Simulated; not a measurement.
# How long are the bonds of CdTe₀.₆₈₈Se₀.₃₁₂?

A zinc-blende alloy, CdTe₀.₆₈₈Se₀.₃₁₂, in a cell of 32 atoms, relaxed to a mean lattice constant of 6.486 Å. Computed with PBE (a plane-wave cutoff of 420 eV and 4 × 2 × 2 k-points). The mixed sites were filled with the most evenly mixed of several hundred random fillings, and cell and atoms were relaxed.

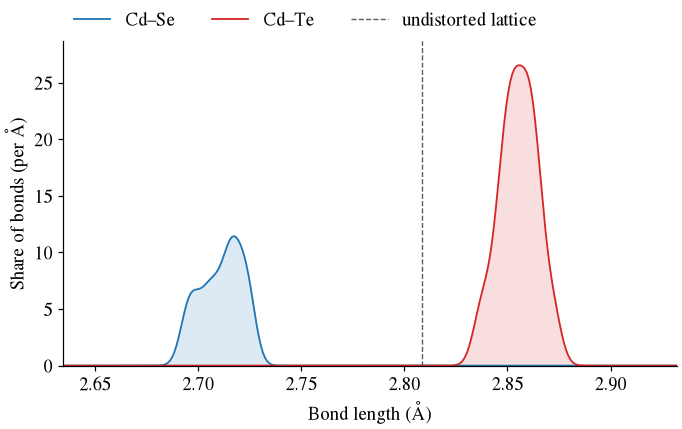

Cd–Se bonds average 2.711 Å and Cd–Te bonds 2.855 Å. On the undistorted lattice of this size all of them would measure 2.808 Å (dashed). X-ray diffraction sees that mean lattice; the bonds keep much of their own lengths by bending the angles. The curves are smoothed by 0.004 Å.

Measured cost: 4.4 min on 4 threads of Arm Neoverse V1, shared host (cell relaxation, PBE, Cd16Te11Se5, 32 atoms, k-mesh 4×2×2, cutoff 420 eV).
